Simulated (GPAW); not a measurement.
# A resonance of the O K edge of Ta2O5 (Pmmm) against bond length

The cell was scaled uniformly, with the atoms at fixed fractional places, and the O K spectrum of atom 4 (2 Ta at 1.84 Å (linear, site symmetry mmm) at V × 1) was computed each time (GPAW, PBE, excited-electron core hole (neutral cell), 14-atom cell with 5.4 Å between holes, 5×5×5 k points, dipole transitions, Gaussian full width 0.9 eV up to 4 eV, rising linearly to 3.5 eV at 25 eV, without spin-orbit coupling). One of the maxima over 12 eV that can be followed through the series is drawn at random; its energy counts from each run's own zero, the lowest empty level, and is refined by a parabola through three grid points.

| volume | nearest distance R (Å) | maximum (eV) |
| --- | --- | --- |
| V × 0.94 | 1.801 | 13.82 |
| V × 0.97 | 1.820 | ? |
| V × 1 | 1.839 | 13.36 |
| V × 1.03 | 1.857 | 13.09 |
| V × 1.06 | 1.875 | 12.83 |

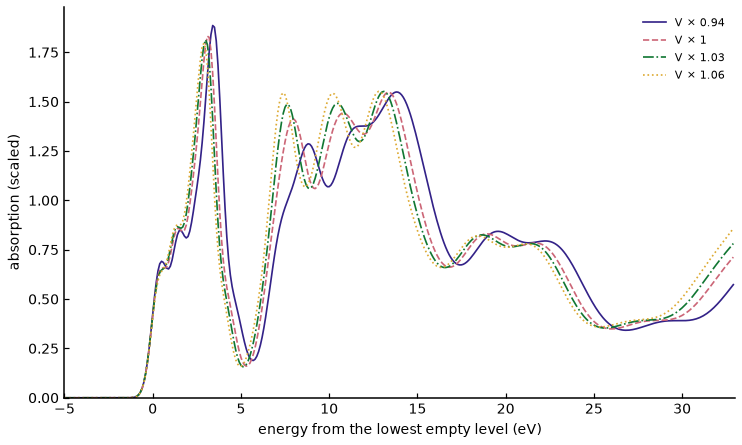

The spectra of the runs whose value is given.

Q: A scattering resonance should follow E = a + b/R². Fit this to the given rows and predict the maximum at V × 0.97.

With x = 1/R²: 0.30830, 0.29569, 0.28999 and 0.28444 Å⁻², mean 0.29461; the mean of E is 13.275 eV. Σ(x − x̄)(E − Ē) = 0.01293 and Σ(x − x̄)² = 0.0003134, so b = 41.3 eV Å² and a = 13.275 − 41.3 × 0.29461 = 1.12 eV. The line passes the given rows within 0.04 eV. At R = 1.820 Å, x = 0.30190 and E = 13.58 eV. The run gives 13.62 eV: the interpolation misses by -0.04 eV, against a total move of 0.99 eV over the series. The offset a shouldn't be read as the rule's energy origin: the zero itself moves with volume. Over so small a range of R any smooth trend fits this form. The unit cell's mesh shows no gap over 0.35 eV. That is right for a metallic compound; for a small-gap or correlated insulator it would be the fault of the functional or of the assumed magnetic order, and the hole would be screened too well. The crystal has 4 inequivalent O sites and not all are shown here, while a measurement adds them all.

Wall times in the study that this comes from, which may hold more runs than are used here (GPAW, PBE, Ta2O5, cutoff 500 eV), all on 4 MPI ranks of AMD EPYC 9R14 (Zen 4), shared host:

| run | atoms | k-mesh | spectrum's k-mesh | empty bands | core hole | wall time |
| --- | --- | --- | --- | --- | --- | --- |
| SCF | 7 | 7×6×4 | – | – | – | 20 s |
| core-level spectrum | 14 | 4×4×4 | 5×5×5 | 129 | XCH | 2.1 min |
| core-level spectrum | 14 | 4×4×4 | 5×5×5 | 123 | XCH | 2.1 min |
| core-level spectrum | 14 | 4×4×4 | 5×5×5 | 126 | XCH | 2 min |
| core-level spectrum | 14 | 4×4×4 | 5×5×5 | 132 | XCH | 2.3 min |
| core-level spectrum | 14 | 4×4×4 | 5×5×5 | 135 | XCH | 2.2 min |

[Hosts, paths, dates, database ids (printed as entryN), source tags and the programs' standing remarks are cut or masked in the printed files.]

[Lists of maxima count a maximum above −3 eV only where it reaches 4 % of the highest in the window and stands out from its surroundings by 2 % of it (1.5 % where it reaches 55 %); shoulders and weaker maxima are passed over, and of the rest the first, up to two pre-edge ones and the few strongest are named.]
